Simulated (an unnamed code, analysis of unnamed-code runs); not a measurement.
# Migration in SrAl2S4 (Cccm): V_S hop (3.4 Å), charge +2, part 2 of 5

Wanted: path and barrier of a jump of S in SrAl2S4 (Cccm) at charge +2. The case: V_S hop (3.4 Å), in a cell of 56 host atoms with 1 S taken out.

unnamed code; plane-wave PAW DFT, PBEsol; nudged elastic band between two relaxed defect structures at fixed charge in a uniform background.

So far: The starting structure; Relaxation of the start point, charge +2.

### Step 3. Relaxation of the end point, charge +2

Level of this step: plane-wave PAW DFT, PBEsol; relaxation of all atoms of a defect supercell at fixed charge in a uniform background (unnamed code).

The end point is relaxed in the same cell and settings, so that the two energies compare. Atoms more than 3.2 Å from the middle of the hop start where the first relaxation left them, the nearer ones on or close to their ideal places, with small random displacements.

qp2.end/input.yaml

```yaml
crystal:
  lattice:
    - [0.0, 10.36681709, 10.41477452]
    - [5.91708563, 0.0, 10.41477452]
    - [5.91708563, 10.36681709, 0.0]
  atoms:
    - { symbol: Sr, position: [0.36912678, 0.87816111, 0.13892645] }
    - { symbol: Sr, position: [0.37356015, 0.88406346, 0.60838413] }
[... 1 atom line left out ...]
    - { symbol: Sr, position: [0.88387217, 0.37377671, 0.63393982] }
[... 1 atom line left out ...]
    - { symbol: Sr, position: [0.1105528, 0.63832503, 0.882286] }
[... 1 atom line left out ...]
    - { symbol: Sr, position: [0.63838831, 0.11040298, 0.86894123] }
[... 3 atom lines left out ...]
    - { symbol: Al, position: [0.61860939, 0.38139061, 0.61981368] }
[... 1 atom line left out ...]
    - { symbol: Al, position: [0.38139061, 0.61860939, 0.88018632] }
[... 10 atom lines left out ...]
    - { symbol: S, position: [0.32505614, 0.68224716, 0.09164277] }
    - { symbol: S, position: [0.32432407, 0.67400987, 0.59396734] }
[... 1 atom line left out ...]
    - { symbol: S, position: [0.8294937, 0.18296066, 0.5832605] }
[... 1 atom line left out ...]
    - { symbol: S, position: [0.1825791, 0.82974404, 0.90436834] }
    - { symbol: S, position: [0.68237988, 0.32527391, 0.4009036] }
    - { symbol: S, position: [0.67408602, 0.32434532, 0.90767328] }
[... 15 atom lines left out ...]
    - { symbol: S, position: [0.419435, 0.419435, 0.830565] }
[... 6 atom lines left out ...]
    - { symbol: S, position: [0.91722209, 0.91754271, 0.83312738] }
total_charge: 2
basis:
  ecutwfc: 420
  xc_grid: 2
hamiltonian:
  xc: pbesol
kpoints:
  mp_grid: { grid: [1, 1, 1], shift: [0.25, 0.25, 0.25] }
scf:
  occupations: { method: fixed }
  max_iter: 120
output:
  forces: true
relax:
  f_tol: 0.02
  max_steps: 70
  random_displacement: { amplitude: 0.01, seed: 7103 }
```

Started as:

```console
> dft run input.yaml --threads 4 --pin off --max-ram 7536MiB --backend cpu --events-out ev --progress --plain --runs-dir out
```

Numbers of over 12 decimals in the logs are rounded to 6 here.

Output:

```text
[...]
Crystal: 55 atoms, lattice volume = 1277.713 Å³
Basis set: ecut = 420 eV, 24919 PW (Γ), exchange–correlation on 200×162×160 points (8 copies of the dense FFT grid, shifted against one another)
Bands: 211, of which v1, the nominal top of the filled ones, is band 156 counted from 1 (155 counted from 0)
Symmetry: 1 space group operations
k-points: 1
[...]
SCF iter   1: F=—  HF=-63852.501842 eV  |F-HF|=—  |Δ(HF+E_count)|=         —  Δρ=7.34e-3  dr2=4.22e0  ethr=1.77e-3  ⟨swp⟩=6.0  Hψ=751  notcnv=0  defer=53
[...]
SCF iter   8: F=-63851.148701 eV  HF=-63851.148700 eV  |F-HF|=1.26e-6  |Δ(HF+E_count)|=   1.44e-5  Δρ=7.81e-6  dr2=1.76e-6  ethr=3.21e-9  ⟨swp⟩=4.0  Hψ=664  notcnv=0
SCF 1 converged in 8 iterations: F = -63851.148701 eV  dr2 = 1.76e-6
[...]
max |Σ_I F_I| component: 9.42e-5 eV/Å
--- Relaxed structure (10 steps of the walk, 9 accepted, 0 SCFs on fresh bases) ---
  F+E_penalty+E_count = -63853.07951748 eV   max|allowed force component| = 1.633e-2 eV/Å
  atoms:
    - { symbol: Sr, position: [0.379447, 0.875103, 0.124919] }
    - { symbol: Sr, position: [0.363794, 0.891522, 0.628946] }
    [... 3 atoms left out ...]
    - { symbol: Sr, position: [0.118283, 0.628163, 0.863950] }
    [... 5 atoms left out ...]
    - { symbol: Al, position: [0.611922, 0.289305, 0.624892] }
    [... 1 atom left out ...]
    - { symbol: Al, position: [0.289678, 0.611306, 0.973773] }
    [... 10 atoms left out ...]
    - { symbol: S, position: [0.319784, 0.676579, 0.097031] }
    - { symbol: S, position: [0.327915, 0.677707, 0.590345] }
    [... 1 atom left out ...]
    - { symbol: S, position: [0.819607, 0.172179, 0.593654] }
    [... 1 atom left out ...]
    - { symbol: S, position: [0.172533, 0.819056, 0.914629] }
    - { symbol: S, position: [0.676997, 0.319809, 0.406369] }
    - { symbol: S, position: [0.677890, 0.327916, 0.903922] }
    [... 15 atoms left out ...]
    - { symbol: S, position: [0.405672, 0.405115, 0.844423] }
    [... 7 atoms left out ...]
[key lines of the parts left out:]
SCF converged after 6 iterations
Free energy (F): -63853.079517 eV
Fermi energy:    4.263075 eV
```

The job ended after 92 s (4 threads of Arm Neoverse V1, shared host; peak memory 1.6 GiB).

The steps of the relaxation:

```
step  energy less that of the first step (eV)  largest force component (eV/Å)
   1                                   0.0000                          2.3132
   2                                  -0.9518                          0.9246
   3                                  -1.3560                          0.5683
   4                                  -1.5466                          0.3648
   5                                  -1.6988                          0.2039
   6                                  -1.8363                          0.2364
   7                                  -1.9212                          0.1585
   8                                  -1.9172                          0.1600
   9                                  -1.9295                          0.0555
  10                                  -1.9308                          0.0163
```

Relaxation step 8 was tried and not accepted.

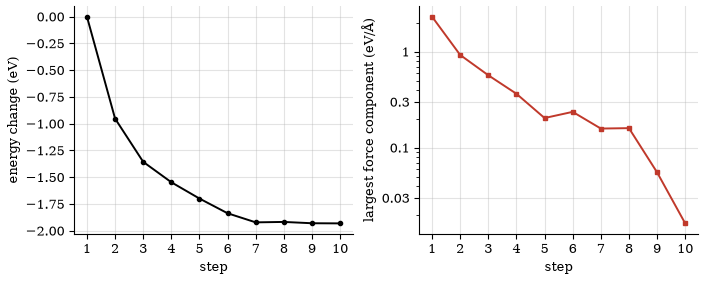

Energy and largest force along the relaxation.

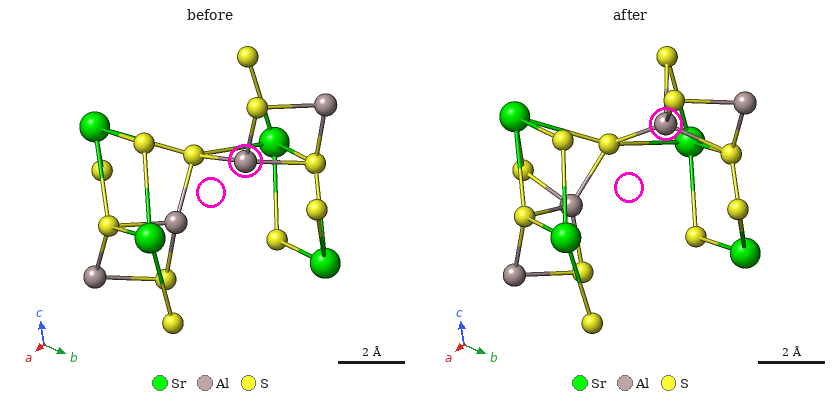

Before and after: the atoms that start within 5 Å of the centre. Al14, which moves most, is ringed if it is among them. A ring with no atom in it marks the middle of the ideal hop.

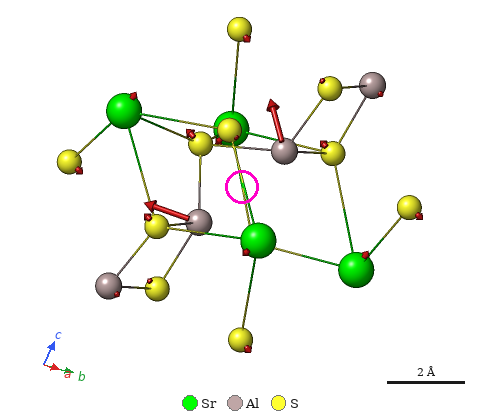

Displacements in the relaxation from the typed sites near the centre, exaggerated; the longest in the cell stands for 1.15 Å. A ring marks the middle of the ideal hop wherever no atom is near it.

The atoms that moved most (Å, from the sites as typed, ahead of the random displacement):

```
atom      dx      dy      dz  length
Al14   0.511   0.019  -1.033   1.152
Al12  -0.514  -0.017  -1.030   1.151
 S48  -0.002   0.000  -0.294   0.294
 S30  -0.002   0.001  -0.217   0.217
 S28  -0.002   0.004  -0.217   0.217
 S52   0.021  -0.012   0.212   0.213
 S42   0.022  -0.014   0.209   0.211
 S49  -0.022   0.015   0.205   0.207
```

Neighbours of S48 at the end:

```
atom  distance (Å)
Al12         2.201
Al14         2.201
 Sr8         3.197
 Sr6         3.197
 S52         3.200
 S49         3.203
Al18         3.510
Al21         3.516
```

Read from the output:

```yaml
free_energy: -63853.0795 eV
r_m_s_move_of_the_farther_half_of_the_atoms: 0.05069 Å
largest_move_from_the_ideal_geometry_of_this_structure_a_common_shift_of_the_far_atoms_taken_out: 1.198 Å
```

The relaxation gained 1.931 eV and ended with a largest force component of 0.016 eV/Å. The end lies within 1 meV of the start.

(Continued in part 3 of 5.)

[Logs are printed without paths, hosts, clocks, repeated set-up lines and the standing remarks that a program may print on its own settings, such as how far it seeks lower states.]

[Hosts, paths, dates, database ids (printed as entryN), source tags and the programs' standing remarks are cut or masked in the printed files.]
